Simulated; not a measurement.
# MgSiH2 (singlet): correlated methods under varied settings at distance Si1–H3 = 1.828 Å

What do other methods and options give for MgSiH2 (singlet) at this geometry, and how long do they take?

Method: the settings change from run to run; program: unnamed code, Gaussian basis.

38 further runs of the same task are left out: 16 for a known fault of the program, 18 that didn't finish, 4 set aside as unsound or not needed. Runs told in other sessions of the task aren't counted.

## (1) The system

The geometry derives from a PBE0/def2-TZVP stationary point (not a proven minimum). One bond is set to the value named and the two fragments are kept rigid.

4 atoms, charge 0, spin multiplicity 1.

Atoms are counted from 1 here; the program's logs count them from 0.

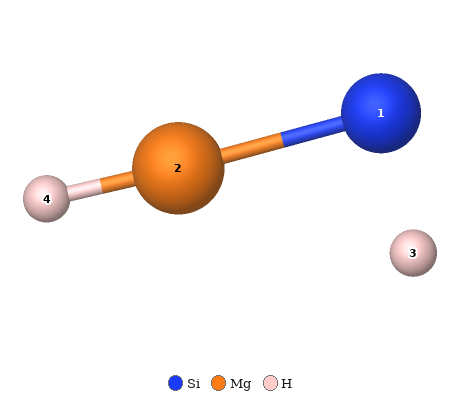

The geometry (silicon blue, magnesium orange, hydrogen pink); atoms are numbered from 1 in the order of the file.

## (2) CISD/STO-3G

Contents of in.yaml:

```yaml
crystal:
  periodic: [false, false, false]
  atoms:
    - {symbol: Si, position_ang: [0.000000, -0.081238, 1.273696]}
    - {symbol: Mg, position_ang: [0.000000, 0.020539, -1.395256]}
    - {symbol: H, position_ang: [0.000000, 1.746753, 1.267858]}
    - {symbol: H, position_ang: [0.000000, 0.021621, -3.113871]}
basis:
  gaussian: {orbitals: STO-3G}
hamiltonian: {pseudopotentials: {relativity: scalar}}
correlation: {active_space: {ras: {orbitals: [4, 0, 6], electrons: 8, max_holes: 2, max_particles: 2}, fixed_orbitals: true}}
scf: {lower_state_search: off}
```

Launch:

```bash
$ dft run in.yaml --threads 1 --pin off --events-out ev --progress --plain --max-ram 2393MiB
```

The program printed:

```text
Functional definition: HF
  name "HF"
  cite "Fock, Z. Phys. 61, 126 (1930) doi:10.1007/BF01340294"
  parent pbe
  exchange = exact_x
  correlation = 0
these checks for a lower state are left out or cut short: stability, starts, cluster_reference, orbital_swaps, neighbouring_geometries, increment
200 factors; integrals over basis functions are off by at most 2.0e-4 eV
mean field evaluation 1: about -13178.1388 eV, gradient 1.8e1 eV
mean field evaluation 2: about -13178.1699 eV, gradient 1.8e1 eV
mean field evaluation 4: about -13180.5735 eV, gradient 1.4e0 eV
mean field evaluation 8: about -13180.5886 eV, gradient 7.6e-4 eV
mean field -13180.58863736 eV, -484.3776982990 hartree, gradient 3.3e-6 eV, S^2 0.000000; 0 other end points of the search recorded, 0 dependent functions left out
reference -13180.58863736 eV, -484.3776982990 hartree; 14, 14 occupied and 6, 6 virtual orbitals, 200 factors
state -13182.80891944 eV, -484.4592921607 hartree
Total energy: -13182.80891944 eV, -484.4592921607 hartree
Relativity: scalar
Checks for a lower state left out: stability, starts, cluster_reference, orbital_swaps, neighbouring_geometries, increment
```

Wall time 0.09 s (1 thread of Arm Neoverse V1, shared host).

From the report: 437 determinants.

## (3) BCCD on RHF/6-31G

Contents of in.yaml:

```yaml
crystal:
  periodic: [false, false, false]
  atoms:
    - {symbol: Si, position_ang: [0.000000, -0.081238, 1.273696]}
    - {symbol: Mg, position_ang: [0.000000, 0.020539, -1.395256]}
    - {symbol: H, position_ang: [0.000000, 1.746753, 1.267858]}
    - {symbol: H, position_ang: [0.000000, 0.021621, -3.113871]}
basis:
  gaussian: {orbitals: 6-31G, fitting: {mean_field: def2-universal-jkfit}}
magnetization: {spin_polarized: false}
correlation: {method: bccd, electrons: outside_noble_gas}
accuracy: high
```

Same command.

The program printed, cut to the lines that bear on the results:

```text
Functional definition: HF
  name "HF"
  cite "Fock, Z. Phys. 61, 126 (1930) doi:10.1007/BF01340294"
  parent pbe
[...]
276 factors; integrals over basis functions are off by at most 1.2e-1 eV
[...]
mean field -13321.16977036 eV, -489.5439596475 hartree, gradient 3.3e-8 eV, S^2 0.000000; 2 other end points of the search recorded, 0 dependent functions left out; unrestricted orbitals would lower it
determinant -13321.16977036 eV, -489.5439596475 hartree, with singles and doubles -13323.59645155 eV, -489.6331385363 hartree
determinant -13318.49021002 eV, -489.4454876214 hartree, with singles and doubles -13321.01402543 eV, -489.5382361268 hartree
10 core orbitals not correlated: weight in the atoms' cores, before any rotation towards them, 1.000 or more for the frozen orbitals, at most 0.000 for the correlated occupied ones
reference -13321.16977036 eV, -489.5439596475 hartree; 4, 4 occupied and 16, 16 virtual orbitals, 276 factors
second order -1.66458875 eV of doubles, -0.00000000 eV of singles
cycle   1  -2.42708932 eV  change   -4.1e-4 eV  update   4.6e-3
[...]
cycle  22  -2.42605393 eV  change  -2.9e-10 eV  update  3.8e-10
Total energy: -13323.59582429 eV, -489.6331154850 hartree
```

Wall time 0.39 s (1 thread of Arm Neoverse V1, shared host).

From the report: correlation -2.4261 eV; largest double amplitude 0.10.

## (4) CCSDT on RHF/STO-3G

in.yaml, as its differences from that of step 3:

```diff
@@ -8,5 +8,6 @@
 basis:
-  gaussian: {orbitals: 6-31G, fitting: {mean_field: def2-universal-jkfit}}
+  gaussian: {orbitals: STO-3G}
 magnetization: {spin_polarized: false}
-correlation: {method: bccd, electrons: outside_noble_gas}
-accuracy: high
+hamiltonian: {pseudopotentials: {relativity: none}}
+correlation: {method: ccsdt, electrons: valence, diis_vectors: 1}
+output: {forces: true}
```

The command is unchanged.

The program printed, cut to the lines that bear on the results:

```text
Functional definition: HF
  name "HF"
  cite "Fock, Z. Phys. 61, 126 (1930) doi:10.1007/BF01340294"
  parent pbe
[...]
318 factors; integrals over basis functions are off by at most 6.9e-8 eV
[...]
mean field -13161.53130808 eV, -483.6773543656 hartree, gradient 3.2e-6 eV, S^2 0.000000; 0 other end points of the search recorded, 0 dependent functions left out; unrestricted orbitals would lower it
6 core orbitals not correlated: weight in the atoms' cores, before any rotation towards them, 1.000 or more for the frozen orbitals, at most 0.000 for the correlated occupied ones
reference -13161.53130808 eV, -483.6773543656 hartree; 8, 8 occupied and 6, 6 virtual orbitals, 318 factors
second order -2.03047846 eV of doubles, -0.00000000 eV of singles
cycle   1  -2.48022134 eV  change   -4.5e-1 eV  update   8.1e-2
[...]
cycle  26  -2.90135154 eV  change   -4.1e-7 eV  update   2.0e-6
[...]
Total energy: -13164.43265962 eV, -483.7839770680 hartree
Atom 0 at     0.000000    -0.081238     1.273696 Å, force     0.000000     3.753447    -2.725771 eV/Å
Atom 1 at     0.000000     0.020539    -1.395256 Å, force     0.000000    -0.115453     0.522292 eV/Å
Atom 2 at     0.000000     1.746753     1.267858 Å, force    -0.000000    -3.645797     0.008917 eV/Å
Atom 3 at     0.000000     0.021621    -3.113871 Å, force    -0.000000     0.007803     2.194562 eV/Å
Dipole moment:    -0.000000    -0.181168    -0.020246 e Å
```

Wall time 0.75 s (1 thread of Arm Neoverse V1, shared host).

From the report: correlation -2.9014 eV; T1 0.014; largest double amplitude 0.14.

## (5) CCSD/6-31G

Contents of in.yaml:

```yaml
crystal:
  periodic: [false, false, false]
  atoms:
    - {symbol: Si, position_ang: [0.000000, -0.081238, 1.273696]}
    - {symbol: Mg, position_ang: [0.000000, 0.020539, -1.395256]}
    - {symbol: H, position_ang: [0.000000, 1.746753, 1.267858]}
    - {symbol: H, position_ang: [0.000000, 0.021621, -3.113871]}
basis:
  gaussian: {orbitals: 6-31G}
magnetization: {spin_polarized: true, initial_magnetization: 0}
hamiltonian: {xc: {name: B3LYP}}
correlation: {method: ccsd, electrons: all}
output: {forces: true}
```

Launched as before.

The program printed, cut to the lines that bear on the results:

```text
Functional definition: B3LYP
  name "B3LYP"
  cite "Stephens, Devlin, Chabalowski & Frisch, J. Phys. Chem. 98, 11623 (1994) doi:10.1021/j100096a001"
  cite "Becke, Phys. Rev. A 38, 3098 (1988) doi:10.1103/PhysRevA.38.3098"
  cite "Lee, Yang & Parr, Phys. Rev. B 37, 785 (1988) doi:10.1103/PhysRevB.37.785"
  cite "Vosko, Wilk & Nusair, Can. J. Phys. 58, 1200 (1980) doi:10.1139/p80-159"
[...]
336 factors; integrals over basis functions are off by at most 2.0e-4 eV
[...]
mean field -13351.49013539 eV, -490.6582125107 hartree, gradient 2.7e-6 eV, S^2 0.324263; 4 other end points of the search recorded, 0 dependent functions left out
reference -13321.01719687 eV, -489.5383526753 hartree; 14, 14 occupied and 16, 16 virtual orbitals, 336 factors
second order -1.93164352 eV of doubles, -0.22313273 eV of singles
cycle   1  -2.51417202 eV  change   -3.6e-1 eV  update   6.5e-2
[...]
cycle  30  -2.74800747 eV  change   -4.6e-8 eV  update   1.4e-7
[...]
Total energy: -13323.76520434 eV, -489.6393400872 hartree
Atom 0 at     0.000000    -0.081238     1.273696 Å, force     0.000000     1.616156     0.414753 eV/Å
Atom 1 at     0.000000     0.020539    -1.395256 Å, force    -0.000000     0.017469    -0.030523 eV/Å
Atom 2 at     0.000000     1.746753     1.267858 Å, force    -0.000000    -1.635457    -0.001442 eV/Å
Atom 3 at     0.000000     0.021621    -3.113871 Å, force     0.000000     0.001832    -0.382789 eV/Å
Dipole moment:     0.000000    -0.100920    -0.020154 e Å
```

It took 9 s on 1 thread of Arm Neoverse V1, shared host.

From the report: ⟨S²⟩ of the determinant 0.324 (pure singlet: 0.00); correlation -2.7480 eV; T1 0.026; largest double amplitude 0.10. The orbitals are Kohn-Sham ones, so correlation energy and T1 don't compare with those on Hartree-Fock orbitals.

## (6) BCCD/cc-pVDZ

in.yaml, as its differences from that of step 5:

```diff
@@ -8,6 +8,5 @@
 basis:
-  gaussian: {orbitals: 6-31G}
+  gaussian: {orbitals: cc-pVDZ}
 magnetization: {spin_polarized: true, initial_magnetization: 0}
 hamiltonian: {xc: {name: B3LYP}}
-correlation: {method: ccsd, electrons: all}
-output: {forces: true}
+correlation: {method: bccd, electrons: outside_noble_gas}
```

Same command.

The program printed, cut to the lines that bear on the results:

```text
Functional definition: B3LYP
  name "B3LYP"
  cite "Stephens, Devlin, Chabalowski & Frisch, J. Phys. Chem. 98, 11623 (1994) doi:10.1021/j100096a001"
  cite "Becke, Phys. Rev. A 38, 3098 (1988) doi:10.1103/PhysRevA.38.3098"
  cite "Lee, Yang & Parr, Phys. Rev. B 37, 785 (1988) doi:10.1103/PhysRevB.37.785"
  cite "Vosko, Wilk & Nusair, Can. J. Phys. 58, 1200 (1980) doi:10.1139/p80-159"
[...]
435 factors; integrals over basis functions are off by at most 1.9e-3 eV
[...]
mean field -13352.71946975 eV, -490.7033897149 hartree, gradient 2.2e-6 eV, S^2 0.416100; 6 other end points of the search recorded, 0 dependent functions left out
10 core orbitals not correlated: weight in the atoms' cores, before any rotation towards them, 1.000 or more for the frozen orbitals, at most 0.000 for the correlated occupied ones
reference -13322.52804031 eV, -489.5938751477 hartree; 4, 4 occupied and 32, 32 virtual orbitals, 435 factors
second order -3.15184743 eV of doubles, -0.16777333 eV of singles
cycle   1  -3.87463763 eV  change   -5.6e-1 eV  update   6.8e-2
[...]
cycle  28  -4.16481602 eV  change    5.7e-6 eV  update   2.1e-6
Total energy: -13326.69285633 eV, -489.7469293133 hartree
```

Wall time 6.5 s (1 thread of Arm Neoverse V1, shared host).

From the report: ⟨S²⟩ of the determinant 0.416 (pure singlet: 0.00); correlation -4.1648 eV; largest double amplitude 0.09.

## (7) CCSD(T) on UHF/aug-cc-pVDZ

in.yaml, as its differences from that of step 6:

```diff
@@ -8,5 +8,5 @@
 basis:
-  gaussian: {orbitals: cc-pVDZ}
+  gaussian: {orbitals: aug-cc-pVDZ}
 magnetization: {spin_polarized: true, initial_magnetization: 0}
-hamiltonian: {xc: {name: B3LYP}}
-correlation: {method: bccd, electrons: outside_noble_gas}
+correlation: {method: ccsd_t, electrons: outside_noble_gas}
+output: {forces: true}
```

The command is unchanged.

The program printed, cut to the lines that bear on the results:

```text
Functional definition: HF
  name "HF"
  cite "Fock, Z. Phys. 61, 126 (1930) doi:10.1007/BF01340294"
  parent pbe
[...]
709 factors; integrals over basis functions are off by at most 1.0e-3 eV
[...]
mean field -13323.00823591 eV, -489.6115220103 hartree, gradient 1.9e-6 eV, S^2 0.776310; 11 other end points of the search recorded, 0 dependent functions left out
determinant -13323.00823591 eV, -489.6115220103 hartree, with singles and doubles -13327.03506504 eV, -489.7595052516 hartree
determinant -13322.62269610 eV, -489.5973536835 hartree, with singles and doubles -13326.58541712 eV, -489.7429809952 hartree
determinant -13320.81827404 eV, -489.5310423960 hartree, with singles and doubles -13324.62768908 eV, -489.6710358167 hartree
determinant -13323.00823591 eV, -489.6115220103 hartree, with singles and doubles -13327.04893637 eV, -489.7600150136 hartree
[...]
10 core orbitals not correlated: weight in the atoms' cores, before any rotation towards them, 1.000 or more for the frozen orbitals, at most 0.000 for the correlated occupied ones
reference -13323.00823591 eV, -489.6115220103 hartree; 4, 4 occupied and 58, 58 virtual orbitals, 709 factors
second order -2.97088620 eV of doubles, -0.00000000 eV of singles
cycle   1  -4.04070053 eV  change   -6.5e-8 eV  update   5.3e-6
[...]
cycle   8  -4.04070188 eV  change   -1.8e-7 eV  update   3.7e-7
perturbative correction -0.12664300 eV, -0.0046540445 hartree
[...]
Total energy: -13327.17558080 eV, -489.7646691102 hartree
Atom 0 at     0.000000    -0.081238     1.273696 Å, force    -0.000000     2.030623     0.167990 eV/Å
Atom 1 at     0.000000     0.020539    -1.395256 Å, force     0.000000     0.065128    -0.021049 eV/Å
Atom 2 at     0.000000     1.746753     1.267858 Å, force     0.000000    -2.095220    -0.082317 eV/Å
Atom 3 at     0.000000     0.021621    -3.113871 Å, force    -0.000000    -0.000531    -0.064624 eV/Å
Dipole moment:     0.000000    -0.139321     0.011348 e Å
```

Run time: 26 s. Hardware: 1 thread of Arm Neoverse V1, shared host; peak memory 0.36 GiB.

From the report: ⟨S²⟩ of the determinant 0.776 (pure singlet: 0.00); correlation -4.1673 eV; T1 0.096; largest double amplitude 0.04. The determinant of CCSD(T) (⟨S²⟩ 0.78) is far from a pure spin state, so its energy mixes those of several spin states; high orders of coupled cluster remove much of that, low ones don't.

## (8) All runs side by side

Where basis and cores are those of an earlier FCI/6-31G run (-13323.6605 eV), and the records show the same count of frozen orbitals and kind of state, the miss against it is given; a blank cell means that this couldn't be shown.

```tsv
level	correlated	functions	energy (eV)	from FCI (meV)	time
CISD/STO-3G (relativity set)	outside noble gas	20	-13182.8089		0.09 s
BCCD on RHF/6-31G	outside noble gas	30	-13323.5958	64.7	0.39 s
CCSDT on RHF/STO-3G	valence	20	-13164.4327		0.75 s
CCSD/6-31G (on B3LYP orbitals)	all	30	-13323.7652		9 s
BCCD/cc-pVDZ (on B3LYP orbitals)	outside noble gas	46	-13326.6929		6.5 s
CCSD(T) on UHF/aug-cc-pVDZ	outside noble gas	72	-13327.1756		26 s
```

## (9) Summary of results

```
quantity                                 value
    runs                                     6
quickest  CISD/STO-3G (relativity set), 0.09 s
 slowest      CCSD(T) on UHF/aug-cc-pVDZ, 26 s
```

In words: Total energies in different bases, with other cores or another treatment of relativity can't be set against each other. CCSD(T) on UHF/aug-cc-pVDZ took 289 times as long as CISD/STO-3G (relativity set); the jobs differ in more than the method.
